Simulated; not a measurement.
**Os(111) (Fm-3m bulk, 5 atomic planes (those closer than 0.6 Å count as one), 9 Å): images, spectra and barriers**

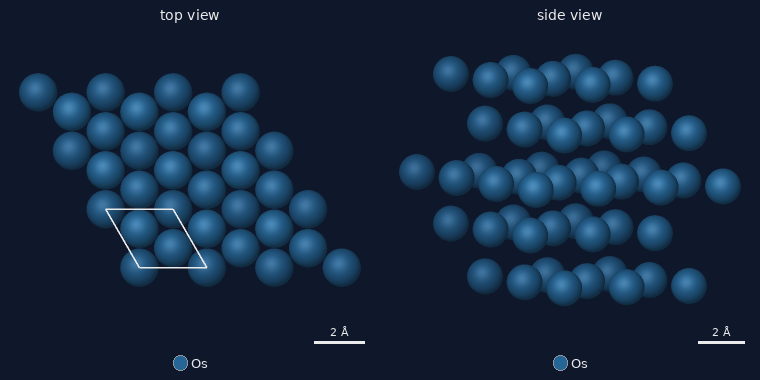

The relaxed structure from above and from the side.

Level of theory: DFT PBE, scalar-relativistic, plane waves, PAW. Cutoff 420 eV, 24 × 24 k-points, Gaussian smearing 0.1 eV, dipole correction. The slab is a cut without reconstruction beyond its cell, at the source's lattice constants, with its lower half held fixed and the rest relaxed. This isn't the element's usual hcp form. No spin polarisation. Spin–orbit coupling is left out; with Os it can shift levels and gaps. The run warns that the functional's potential is rough in the thin density of the vacuum, where the tip is; weak contrasts and barriers may feel it.

The STM signal is simulated in the Tersoff–Hamann approximation. Bias windows are sharp sums over the levels of the k mesh.

Input file:

```yaml
crystal:
  lattice:
    - [2.75064538, 0.0, 0.0]
    - [-1.37532269, 2.38212877, 0.0]
    - [0.0, 0.0, 25.9835704057]
  atoms:
    - { symbol: Os, position: [0.6666666663, 0.3333333337, 0.3271297927] }
    - { symbol: Os, position: [0.3333333337, 0.6666666675, 0.4135649015] }
    - { symbol: Os, position: [0.0, 0.0, 0.4979220613] }
    - { symbol: Os, position: [0.6666666663, 0.3333333337, 0.5850456889] }
    - { symbol: Os, position: [0.3333333337, 0.6666666675, 0.6659584114] }
basis:
  ecutwfc: 420
  fft_grid_basis: typed
kpoints:
  mp_grid: { grid: [24, 24, 1] }
hamiltonian:
  xc: pbe
scf:
  occupations: { method: gaussian, width: 0.1 }
output:
  forces: true
  eigenvalues: true
  band_densities:
    - { e_range: [-2.0, -1.0] }
    - { e_range: [-1.0, -0.5] }
    - { e_range: [-0.5, -0.25] }
    - { e_range: [-0.25, 0.0] }
    - { e_range: [0.0, 0.25] }
    - { e_range: [0.25, 0.5] }
    - { e_range: [0.5, 1.0] }
    - { e_range: [1.0, 1.5] }
  band_residual_tolerance: 1.0e-05
  write_potential: true
  elf: true
  write_density: true
  volumetric_format: npy
efield:
  axis: 3
  dipole_correction: true
  ramp_width: 0.04
checkpoint:
  read: start.run
  write: ck
  compress: false
  write_wavefunctions: false
  write_every: 100000
```

Run with:

```sh
dft run input.yaml --threads 1 --pin off --max-ram 2211MiB --backend cpu --events-out ev --progress --plain --runs-dir out
```

Cost without the relaxation before it: 120 s on 1 thread of AMD EPYC 7R43 64-Core Processor (Zen 3), on a shared host, peak memory 0.66 GiB.

Part 1: One image

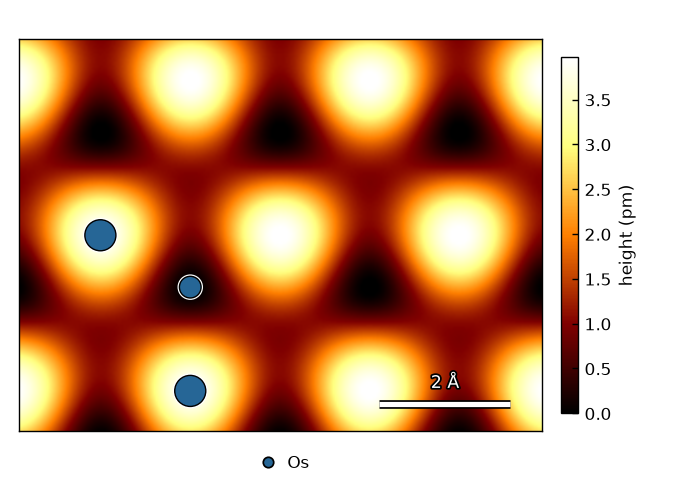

Constant-current image at a set point of 5.4 × 10⁻⁴ e/Å³ of this surface, sample bias −1.00 V. The atoms seen from above are drawn over one corner (deeper ones smaller).

> Which atoms or sites appear bright, which dark, and how strong is the contrast?

The brightest spots lie over the top Os atoms; the darkest points are over the sites above the Os atoms 2.1 Å below the top plane. The corrugation is 4 pm at a mean tip height of 3.0 Å. So weak a contrast (4 pm) depends on the k-mesh and on the tip.

Part 2: Approach curves

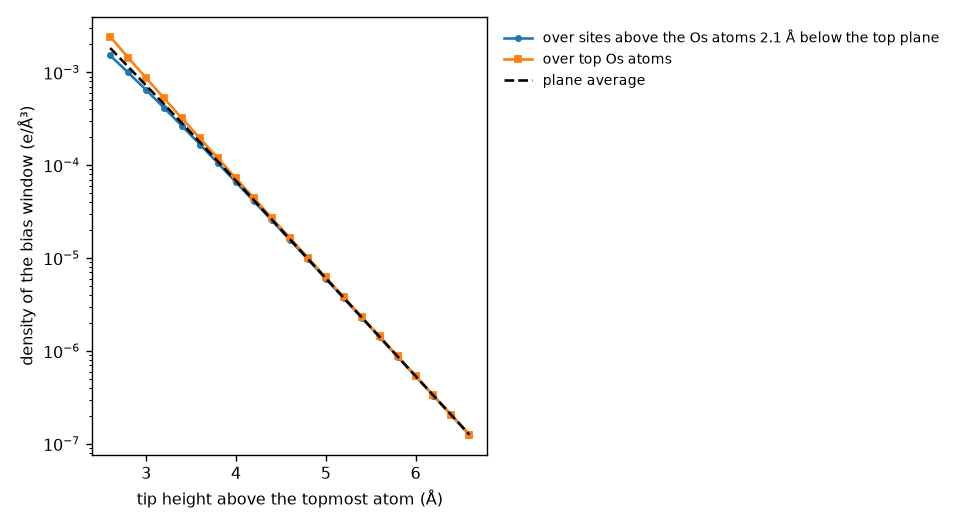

Approach curves over this surface at a sample bias of +1.00 V.

> How fast does the current decay, and what apparent barrier height does that imply?

Near 4 Å the plane average falls as exp(−2.39 z/Å), a factor of 11 per ångström, which gives an apparent barrier of 5.5 eV (0.952 eV Å² times the slope squared). The vacuum level lies 5.15 eV above zero bias. The upper edge of the window lies 4.15 eV under it. The apparent barrier is above 4.15 eV. At 4 Å the 0.50 eV of states nearest the upper edge carry 45 % of the density. The value exceeds even the 5.15 eV between the vacuum level and the deepest states of the window, so their depth alone doesn't explain it. States away from the zone centre decay faster, since their momentum along the surface adds to the barrier, and that may account for the rest.

Part 3: States by depth

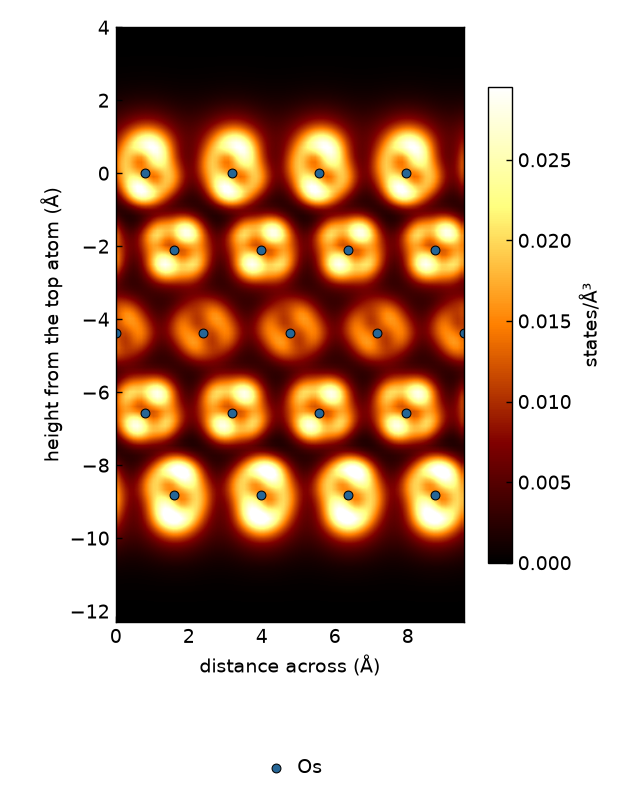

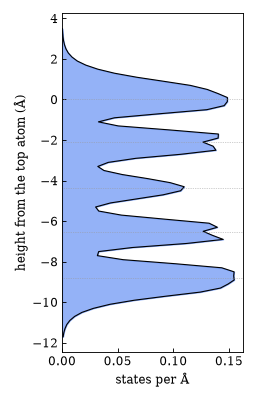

Density of all states between +0.25 and +0.50 eV (zero: the Fermi level) of this surface: side view, averaged along the second cell vector, and the full density summed over planes, the part near the nuclei included (dotted lines mark the atomic planes).

The first picture shows the smooth PAW orbitals' density alone, which lacks about 17 % of these states' charge, near the nuclei; the shares below count all of it.

> Where in the slab do these states sit?

The window holds 1.2 states per cell. Shares by plane (space cut midway between planes), top to bottom: Os 24 %, Os 19 %, Os 13 %, Os 19 %, Os 26 %; the outer planes' shares include the vacuum, and density in a gap between layers is shared out between the planes on either side.

Part 4: Bias series

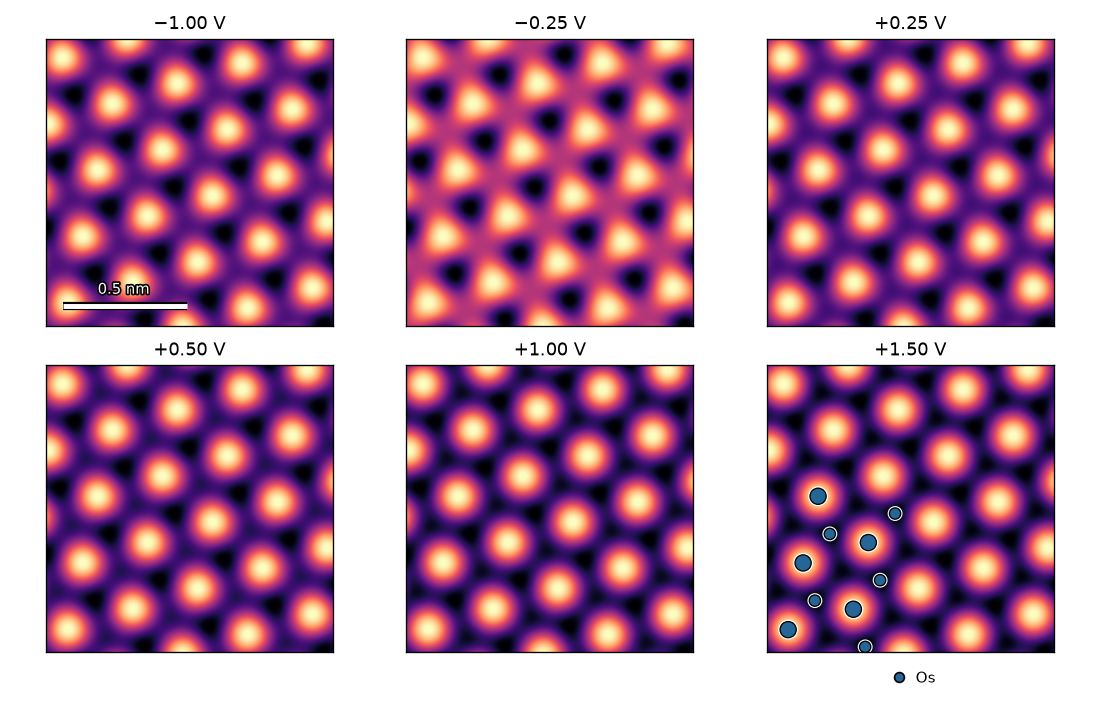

Constant-current images of this surface at 6 sample biases, each on its own colour scale; the last has the atoms seen from above drawn over one corner (deeper ones smaller).

> How do the images change with bias?

| bias | set point (e/Å³) | corrugation | brightest over |
| --- | --- | --- | --- |
| −1.00 V | 5.4 × 10⁻⁴ | 4 pm | top Os atoms |
| −0.25 V | 7.7 × 10⁻⁵ | 8 pm | top Os atoms |
| +0.25 V | 2.3 × 10⁻⁴ | 6 pm | top Os atoms |
| +0.50 V | 3.9 × 10⁻⁴ | 8 pm | top Os atoms |
| +1.00 V | 7.2 × 10⁻⁴ | 12 pm | top Os atoms |
| +1.50 V | 9.5 × 10⁻⁴ | 15 pm | top Os atoms |

The slab has states at the Fermi level, so this model gives a current down to small biases. Its work function (top face) is 5.15 eV.

The weakest contrasts here depend on the k mesh and on the tip.
